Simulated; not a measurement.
Geometry relaxation of C10H (part 1 of 4)

C10H (slab, 11 atoms in the cell), computed with DFT PBEsol, scalar-relativistic, plane waves, PAW, spin-polarised.

The structure derives from an entry of the Crystallography Open Database. The input holds or restrains some coordinates. Forces given for the steps count only the free coordinates. It belongs to a series of runs on one base structure; here: H put at a hollow C-C site.

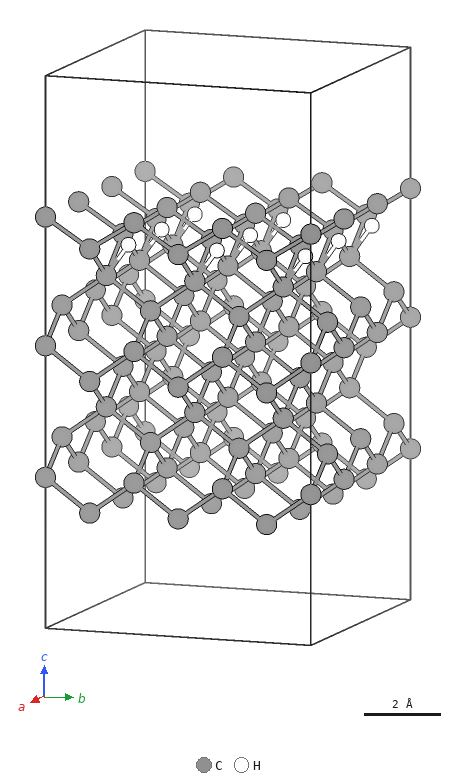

Figure 1. The input geometry (ball-and-stick view of the 3 × 3 repeat of the cell, with the vacuum cut short, seen slightly off an axis). An atom can appear more than once, as a periodic image.

Summary

| quantity | value |
| --- | --- |
| outcome | converged under the restraints of the input |
| electrons treated | 41 |
| free energy | −2476.9355 eV |
| work function, top face | 5.14 eV |
| work function, bottom face | 7.59 eV |
| Fermi energy | 0.340 eV |
| gap on the k-point mesh | none (metallic) |
| net moment of the cell | 0.00 μB |
| integrated absolute moment | 0.00 μB |
| final volume | 170.47 Å³ |
| work function (upper face) | 5.14 eV |
| largest force (length of the vector) at the end, held atoms and coordinates included | 2.380 eV/Å |
| hardware | 2 threads of Arm Neoverse V2, 24 GiB of memory available, shared host |
| wall time | 9 min (CPU time 18 min) |
| peak memory | 0.61 GiB |

Remarks

The electronic state found may not be the lowest one. The program warns: a screening estimate came out negative during mixing; some starting moments were not kept; the exchange-correlation potential is rough where the density is thin.

Input
```yaml
crystal:
  lattice:
    - [2.5129226041, 0.0, 0.0]
    - [0.0, 2.5129226041, 0.0]
    - [0.0, 0.0, 26.9960707628]
  atoms:
    - { symbol: C, position: [0.0, 0.5, 0.3148606356] }
    - { symbol: C, position: [0.0, 0.0, 0.347771066] }
    - { symbol: C, position: [0.5, 0.0, 0.3806814963] }
    - { symbol: C, position: [0.5, 0.5, 0.4135919267] }
    - { symbol: C, position: [0.0, 0.5, 0.4465023571] }
    - { symbol: C, position: [0.0, 0.0, 0.4793568512] }
    - { symbol: C, position: [0.5, 0.0, 0.512420033] }
    - { symbol: C, position: [0.5, 0.5, 0.5448955816] }
    - { symbol: C, position: [0.0, 0.5, 0.579092942] }
    - { symbol: C, position: [0.0, 0.0, 0.60810642] }
    - { symbol: H, position: [0.5, 0.75, 0.5769907807], spin: 1.0 }
basis:
  ecutwfc: 420
kpoints:
  mp_grid: { grid: [11, 11, 1] }
hamiltonian:
  xc: pbesol
scf:
  occupations: { method: gaussian, width: 0.05 }
output:
  forces: true
  eigenvalues: true
  populations: true
  write_density: true
  write_potential: true
  elf: true
  volumetric_format: npy
magnetization:
  spin_polarized: true
relax:
  adjacent_minimum: "off"
  f_tol: 0.03
  max_steps: 70
  constraints: [{ sites: [0, 1, 2, 3, 4] }]
efield:
  axis: 3
  dipole_correction: true
  ramp_width: 0.04
```

Launch command:
```bash
dft run input.yaml --threads 2 --pin off --max-ram 5120MiB --backend cpu --events-out ev --progress --plain --runs-dir out
```

Log
```
Engine: dft, aarch64-unknown-linux-gnu
Pseudopotentials: kind: paw
Pseudopotential: C, paw, valence charge 4, recommended cutoff 420 eV (normal), C.paw
Pseudopotential: H, paw, valence charge 1, recommended cutoff 420 eV (normal), H.paw
Functional definition: PBEsol
  exchange = pbesol_x
  correlation = pbesol_c
Crystal: 11 atoms, lattice volume = 170.474 Å³
Basis set: ecut = 420 eV, 3323 PW (Γ), exchange–correlation on 36×36×384 points (8 copies of the dense FFT grid, shifted against one another)
Bands: 32, of which v1, the nominal top of the filled ones, is band 21 counted from 1 (20 counted from 0)
Symmetry: 2 space group operations
k-points: 36 of 121 (time reversal used)
Non-local potential: C, projectors of the file, l = 0: 2, l = 1: 2, l = 2: 1
Non-local potential: H, projectors of the file, l = 0: 2, l = 1: 1
PAW form: soft (Blöchl's): semilocal exchange-correlation on the pseudo side does not see the compensation charge
PAW frozen core: C, regenerated for the run's functional, and the local potential with it (the file was generated under x = pbe(κ = 0.804, μ = 0.2195149727645171), c = pbe(β = 0.06672455060314922))
PAW one-centre angular grid: C, 110 points (default); XC on 64 Gauss nodes
PAW one-centre angular grid: H, 110 points (default); XC on 64 Gauss nodes
Initial density: superposition of atomic densities (neutral atoms: chi_scale 0, normalization atom)
Starting moments: Σ|m| = 1 μB on 1 of 11 sites
Initial wavefunctions: pseudopotential atomic-orbital guess
Functional: x = pbesol(κ = 0.804, μ = 0.12345679012345678), c = pbesol(β = 0.046)
SCF iter   1: F=—  HF=-2473.048422 eV  |F-HF|=—  |Δ(HF+E_count)|=         —  Δρ=4.25e-2 (↑4.25e-2 ↓4.12e-2)  dr2=8.53e0  dr2_m=3.21e-1  M=0.142 μB ∫|m|=0.203 μB  β_m=0.30  ethr=3.10e-3  p=-0.000 e·Å  D=-1.15e-7 V/Å  ΔV_dip=0.00 eV  dr2_dipole=2.29e-3  V_vac-E_F(+/−)=8.21/8.21 eV  ⟨swp⟩=9.0  Hψ=15105  notcnv=0  defer=115
efield: sawtooth ramp at fractional position 0.9415 (placed from the atoms, in the widest stretch of the axis that holds none; the zero of the levels goes with the place), width 0.0400; the density the first Hamiltonian is built on has a dipole p = -0.000 e·Å; the dipole correction subtracts the counter field D = -1.15e-7 V/Å, which shifts the + side's vacuum level by +0.00 eV against the − side's; the planar-averaged density in the ramp window peaks in size at 1.4e-6 e/Å³
preconditioner: auto → LDOS  [metal: Δε(μ)=0.025 eV  Ē_g=16.244 eV  σ=0.050 eV  W_gap=0.28  n_scr=18 (ndim 8)  ℏωp=18.2 eV  f_vac=0.586  D(μ)=2.02/eV (n_scr^D=12)]
spin=Collinear: LDOS preconditioning applied to the charge; magnetization (m = ρ↑ − ρ↓) channel mixes plain (no charge-response kernel on spin).
SCF iter   2: F=—  HF=-2471.652280 eV  |F-HF|=—  |Δ(HF+E_count)|=    1.40e0  Δρ=2.85e-2 (↑2.85e-2 ↓2.72e-2)  dr2=3.68e0  dr2_m=1.80e-1  M=0.147 μB ∫|m|=0.182 μB  β_m=0.30  ethr=3.10e-3  p=-0.002 e·Å  D=-2.23e-3 V/Å  ΔV_dip=0.06 eV  dr2_dipole=8.21e-2  V_vac-E_F(+/−)=8.06/8.00 eV  ⟨swp⟩=2.9  Hψ=4853  notcnv=0  defer=371  κ⁻¹=1.0e0(r=1)
SCF iter   3: F=—  HF=-2470.894761 eV  |F-HF|=—  |Δ(HF+E_count)|=   7.58e-1  Δρ=1.34e-2 (↑1.34e-2 ↓1.12e-2)  dr2=6.84e-1  dr2_m=9.81e-2  M=0.182 μB ∫|m|=0.197 μB  β_m=0.30  ethr=3.10e-3  p=-0.005 e·Å  D=-4.85e-3 V/Å  ΔV_dip=0.13 eV  dr2_dipole=7.71e-2  V_vac-E_F(+/−)=7.84/7.70 eV  ⟨swp⟩=2.8  Hψ=3996  notcnv=0  defer=371  κ⁻¹=8.0e-2(r=2)
SCF iter   4: F=—  HF=-2470.874066 eV  |F-HF|=—  |Δ(HF+E_count)|=   2.07e-2  Δρ=7.90e-3 (↑7.90e-3 ↓5.96e-3)  dr2=1.71e-1  dr2_m=5.73e-2  M=0.223 μB ∫|m|=0.227 μB  β_m=0.30  ethr=1.67e-3  p=-0.001 e·Å  D=-6.34e-4 V/Å  ΔV_dip=0.02 eV  dr2_dipole=4.30e-2  V_vac-E_F(+/−)=7.65/7.63 eV  ⟨swp⟩=3.2  Hψ=4758  notcnv=0  defer=378  κ⁻¹=8.7e-3(r=3)
SCF iter   5: F=—  HF=-2470.905731 eV  |F-HF|=—  |Δ(HF+E_count)|=   3.17e-2  Δρ=5.85e-3 (↑5.85e-3 ↓4.50e-3)  dr2=5.07e-2  dr2_m=3.47e-2  M=0.240 μB ∫|m|=0.244 μB  β_m=0.30  ethr=4.18e-4  p=0.002 e·Å  D=1.98e-3 V/Å  ΔV_dip=-0.05 eV  dr2_dipole=4.28e-3  V_vac-E_F(+/−)=7.55/7.61 eV  ⟨swp⟩=2.0  Hψ=2273  notcnv=0  defer=378  κ⁻¹=1.6e-3(r=4)
SCF iter   6: F=—  HF=-2470.923756 eV  |F-HF|=—  |Δ(HF+E_count)|=   1.80e-2  Δρ=4.01e-3 (↑4.01e-3 ↓3.80e-3)  dr2=8.46e-3  dr2_m=2.22e-2  M=0.251 μB ∫|m|=0.254 μB  β_m=0.30  ethr=1.24e-4  p=0.007 e·Å  D=7.77e-3 V/Å  ΔV_dip=-0.21 eV  dr2_dipole=2.08e-4  V_vac-E_F(+/−)=7.38/7.59 eV  ⟨swp⟩=2.5  Hψ=3763  notcnv=0  defer=378  κ⁻¹=2.6e-4(r=5)
SCF iter   7: F=—  HF=-2470.935443 eV  |F-HF|=—  |Δ(HF+E_count)|=   1.17e-2  Δρ=3.12e-3 (↑3.12e-3 ↓2.99e-3)  dr2=1.65e-3  dr2_m=1.43e-2  M=0.266 μB ∫|m|=0.268 μB  β_m=1.20  ethr=2.06e-5  p=0.009 e·Å  D=9.12e-3 V/Å  ΔV_dip=-0.25 eV  dr2_dipole=9.59e-5  V_vac-E_F(+/−)=7.33/7.58 eV  ⟨swp⟩=2.2  Hψ=3967  notcnv=0  defer=378
Mixer restart at iter 7: flushing history
spin-set hold released at iteration 7 (site moments contracting): the magnetisation degrees of freedom join the quasi-Newton model from the next iteration; the mixer history was flushed
SCF iter   8: F=—  HF=-2470.954857 eV  |F-HF|=—  |Δ(HF+E_count)|=   1.94e-2  Δρ=1.51e-3 (↑1.08e-3 ↓1.51e-3)  dr2=7.70e-3  dr2_m=2.30e-3  M=0.321 μB ∫|m|=0.324 μB  β_m=0.35  ethr=4.03e-6  p=0.009 e·Å  D=9.52e-3 V/Å  ΔV_dip=-0.26 eV  dr2_dipole=3.76e-3  V_vac-E_F(+/−)=7.31/7.56 eV  ⟨swp⟩=3.7  Hψ=5274  notcnv=0  defer=378
density mixer auto → msr1: a metal under ldos (density of states about μ 0.74 of a free-electron gas's, 18 screened modes)
SCF iter   9: F=—  HF=-2470.956295 eV  |F-HF|=—  |Δ(HF+E_count)|=   1.44e-3  Δρ=1.41e-3 (↑1.01e-3 ↓1.41e-3)  dr2=5.80e-3  dr2_m=2.11e-3  M=0.333 μB ∫|m|=0.337 μB  β_m=0.67  ethr=4.03e-6  p=0.010 e·Å  D=1.04e-2 V/Å  ΔV_dip=-0.28 eV  dr2_dipole=2.93e-3  V_vac-E_F(+/−)=7.28/7.56 eV  ⟨swp⟩=2.0  Hψ=2466  notcnv=0  defer=377
SCF iter  10: F=—  HF=-2470.962259 eV  |F-HF|=—  |Δ(HF+E_count)|=   5.96e-3  Δρ=9.52e-4 (↑5.15e-4 ↓9.52e-4)  dr2=6.36e-3  dr2_m=7.28e-4  M=0.434 μB ∫|m|=0.440 μB  β_m=0.84  ethr=4.03e-6  p=0.014 e·Å  D=1.51e-2 V/Å  ΔV_dip=-0.41 eV  dr2_dipole=2.93e-3  V_vac-E_F(+/−)=7.16/7.57 eV  ⟨swp⟩=3.5  Hψ=3935  notcnv=0  defer=375
SCF iter  11: F=—  HF=-2470.962978 eV  |F-HF|=—  |Δ(HF+E_count)|=   7.19e-4  Δρ=5.29e-4 (↑5.29e-4 ↓4.39e-4)  dr2=1.28e-2  dr2_m=1.34e-4  M=0.457 μB ∫|m|=0.467 μB  β_m=0.92  ethr=4.03e-6  p=0.016 e·Å  D=1.75e-2 V/Å  ΔV_dip=-0.47 eV  dr2_dipole=6.02e-3  V_vac-E_F(+/−)=7.08/7.56 eV  ⟨swp⟩=3.0  Hψ=3845  notcnv=0  defer=375
SCF iter  12: F=—  HF=-2470.962894 eV  |F-HF|=—  |Δ(HF+E_count)|=   8.35e-5  Δρ=7.81e-4 (↑7.81e-4 ↓4.77e-4)  dr2=2.33e-2  dr2_m=2.33e-4  M=0.462 μB ∫|m|=0.473 μB  β_m=0.94  ethr=4.03e-6  p=0.017 e·Å  D=1.79e-2 V/Å  ΔV_dip=-0.48 eV  dr2_dipole=1.08e-2  V_vac-E_F(+/−)=7.06/7.54 eV  ⟨swp⟩=1.9  Hψ=2278  notcnv=0  defer=375
SCF iter  13: F=—  HF=-2470.963112 eV  |F-HF|=—  |Δ(HF+E_count)|=   2.18e-4  Δρ=2.62e-4 (↑2.62e-4 ↓2.22e-4)  dr2=2.87e-4  dr2_m=3.20e-5  M=0.448 μB ∫|m|=0.458 μB  β_m=0.82  ethr=4.03e-6  p=0.017 e·Å  D=1.83e-2 V/Å  ΔV_dip=-0.49 eV  dr2_dipole=8.46e-6  V_vac-E_F(+/−)=7.08/7.58 eV  ⟨swp⟩=2.4  Hψ=2570  notcnv=0  defer=375
SCF iter  14: F=—  HF=-2470.963094 eV  |F-HF|=—  |Δ(HF+E_count)|=   1.81e-5  Δρ=8.97e-5 (↑7.50e-5 ↓8.97e-5)  dr2=1.09e-4  dr2_m=2.49e-6  M=0.447 μB ∫|m|=0.457 μB  β_m=0.72  ethr=6.99e-7  p=0.017 e·Å  D=1.80e-2 V/Å  ΔV_dip=-0.48 eV  dr2_dipole=1.40e-5  V_vac-E_F(+/−)=7.09/7.58 eV  ⟨swp⟩=2.4  Hψ=3676  notcnv=0  defer=375
SCF iter  15: F=—  HF=-2470.963085 eV  |F-HF|=—  |Δ(HF+E_count)|=   9.45e-6  Δρ=6.22e-5 (↑3.88e-5 ↓6.22e-5)  dr2=2.38e-5  dr2_m=3.11e-6  M=0.448 μB ∫|m|=0.458 μB  β_m=0.72  ethr=2.66e-7  p=0.017 e·Å  D=1.78e-2 V/Å  ΔV_dip=-0.48 eV  dr2_dipole=7.82e-6  V_vac-E_F(+/−)=7.10/7.58 eV  ⟨swp⟩=2.5  Hψ=3638  notcnv=0  defer=375
SCF iter  16: F=—  HF=-2470.963090 eV  |F-HF|=—  |Δ(HF+E_count)|=   5.30e-6  Δρ=3.82e-5 (↑3.50e-5 ↓3.82e-5)  dr2=1.09e-6  dr2_m=1.96e-6  M=0.449 μB ∫|m|=0.460 μB  β_m=0.86  ethr=5.49e-8  p=0.017 e·Å  D=1.79e-2 V/Å  ΔV_dip=-0.48 eV  dr2_dipole=4.39e-8  V_vac-E_F(+/−)=7.09/7.58 eV  ⟨swp⟩=27.9  Hψ=29004  notcnv=0
SCF iter  17: F=—  HF=-2470.963095 eV  |F-HF|=—  |Δ(HF+E_count)|=   4.66e-6  Δρ=4.39e-5 (↑4.39e-5 ↓3.77e-5)  dr2=1.72e-6  dr2_m=2.56e-6  M=0.451 μB ∫|m|=0.462 μB  β_m=0.69  ethr=2.65e-9  p=0.017 e·Å  D=1.79e-2 V/Å  ΔV_dip=-0.48 eV  dr2_dipole=6.27e-7  V_vac-E_F(+/−)=7.09/7.58 eV  ⟨swp⟩=16.8  Hψ=21990  notcnv=0
SCF iter  18: F=-2470.963086 eV  HF=-2470.963123 eV  |F-HF|=3.74e-5  |Δ(HF+E_count)|=   2.80e-5  Δρ=5.65e-5 (↑4.40e-5 ↓5.65e-5)  dr2=2.93e-5  dr2_m=3.13e-6  M=0.458 μB ∫|m|=0.471 μB  β_m=0.78  ethr=2.65e-9  p=0.017 e·Å  D=1.78e-2 V/Å  ΔV_dip=-0.48 eV  dr2_dipole=1.27e-5  V_vac-E_F(+/−)=7.10/7.58 eV  ⟨swp⟩=19.3  Hψ=24815  notcnv=0  recentre
SCF iter  19: F=-2470.963123 eV  HF=-2470.963123 eV  |F-HF|=5.66e-7  |Δ(HF+E_count)|=   2.57e-7  Δρ=4.79e-5 (↑4.16e-5 ↓4.79e-5)  dr2=2.80e-6  dr2_m=3.02e-6  M=0.458 μB ∫|m|=0.471 μB  β_m=0.54  ethr=2.65e-9  p=0.017 e·Å  D=1.79e-2 V/Å  ΔV_dip=-0.48 eV  dr2_dipole=1.05e-6  V_vac-E_F(+/−)=7.09/7.58 eV  ⟨swp⟩=13.6  Hψ=21055  notcnv=0
SCF iter  20: F=-2470.963123 eV  HF=-2470.963143 eV  |F-HF|=1.94e-5  |Δ(HF+E_count)|=   1.96e-5  Δρ=2.42e-5 (↑1.24e-5 ↓2.42e-5)  dr2=1.38e-5  dr2_m=3.28e-7  M=0.464 μB ∫|m|=0.479 μB  β_m=0.77  ethr=2.65e-9  p=0.017 e·Å  D=1.78e-2 V/Å  ΔV_dip=-0.48 eV  dr2_dipole=6.53e-6  V_vac-E_F(+/−)=7.09/7.57 eV  ⟨swp⟩=18.8  Hψ=24634  notcnv=0  recentre
SCF iter  21: F=-2470.963125 eV  HF=-2470.963126 eV  |F-HF|=9.33e-7  |Δ(HF+E_count)|=   1.66e-5  Δρ=4.63e-5 (↑4.63e-5 ↓3.80e-5)  dr2=2.50e-6  dr2_m=2.75e-6  M=0.459 μB ∫|m|=0.472 μB  β_m=0.19  ethr=2.65e-9  p=0.017 e·Å  D=1.78e-2 V/Å  ΔV_dip=-0.48 eV  dr2_dipole=1.10e-6  V_vac-E_F(+/−)=7.09/7.57 eV  ⟨swp⟩=18.8  Hψ=24295  notcnv=0
SCF iter  22: F=-2470.963136 eV  HF=-2470.963137 eV  |F-HF|=7.15e-7  |Δ(HF+E_count)|=   1.06e-5  Δρ=3.10e-5 (↑3.10e-5 ↓2.74e-5)  dr2=1.51e-6  dr2_m=1.31e-6  M=0.462 μB ∫|m|=0.476 μB  β_m=0.76  ethr=2.65e-9  p=0.017 e·Å  D=1.78e-2 V/Å  ΔV_dip=-0.48 eV  dr2_dipole=6.57e-7  V_vac-E_F(+/−)=7.09/7.57 eV  ⟨swp⟩=17.3  Hψ=22781  notcnv=0
SCF iter  23: F=-2470.963081 eV  HF=-2470.963122 eV  |F-HF|=4.13e-5  |Δ(HF+E_count)|=   1.48e-5  Δρ=9.12e-5 (↑9.12e-5 ↓6.49e-5)  dr2=3.41e-5  dr2_m=9.26e-6  M=0.468 μB ∫|m|=0.486 μB  β_m=0.91  ethr=2.65e-9  p=0.017 e·Å  D=1.77e-2 V/Å  ΔV_dip=-0.48 eV  dr2_dipole=1.62e-5  V_vac-E_F(+/−)=7.09/7.57 eV  ⟨swp⟩=19.5  Hψ=26390  notcnv=0  recentre
SCF iter  24: F=-2470.963142 eV  HF=-2470.963142 eV  |F-HF|=1.70e-7  |Δ(HF+E_count)|=   2.03e-5  Δρ=1.38e-5 (↑1.38e-5 ↓1.14e-5)  dr2=3.08e-7  dr2_m=2.41e-7  M=0.464 μB ∫|m|=0.479 μB  β_m=0.77  ethr=2.65e-9  p=0.017 e·Å  D=1.77e-2 V/Å  ΔV_dip=-0.48 eV  dr2_dipole=1.27e-7  V_vac-E_F(+/−)=7.09/7.57 eV  ⟨swp⟩=13.8  Hψ=24062  notcnv=0
SCF iter  25: F=-2470.963143 eV  HF=-2470.963143 eV  |F-HF|=1.78e-8  |Δ(HF+E_count)|=   8.21e-7  Δρ=3.96e-6 (↑3.96e-6 ↓3.83e-6)  dr2=1.45e-8  dr2_m=2.30e-8  M=0.465 μB ∫|m|=0.480 μB  ethr=7.52e-10  p=0.017 e·Å  D=1.77e-2 V/Å  ΔV_dip=-0.48 eV  dr2_dipole=4.63e-9  V_vac-E_F(+/−)=7.09/7.57 eV  ⟨swp⟩=14.9  Hψ=20263  notcnv=0
at 3 of the mixer's solves, the last at iteration 19, it left a direction of its history that read negative out of its fit and stepped the other way along it
SCF 1 converged in 25 iterations: F = -2470.963143 eV  dr2 = 1.45e-8
  greatest PAW one-centre occupation: 0.709 electrons in one spin orbital (limit 2), on the C atom at site 9 (counted from 0), in its partial waves of l = 0
relax step   1: F+E_penalty+E_count = -2470.96314320 eV  Δ(F+E_penalty+E_count) = +0.000e0 eV  max|allowed force component| = 6.175e0 eV/Å  Δτ_max = 0.0000 Å  (25 SCF iters, dr2 threshold 2.25e-5 eV, accepted)
Initial density: handed on by an earlier stage of this run
Starting moments: Σ|m| = 1 μB on 1 of 11 sites; this step starts from the density that it was given
Initial wavefunctions: those handed on with the density
iter 1 solved again at ethr=3.86e-4 eV; its pass at ethr=3.10e-3 eV (dr2=1.58e-1 eV) is discarded
```
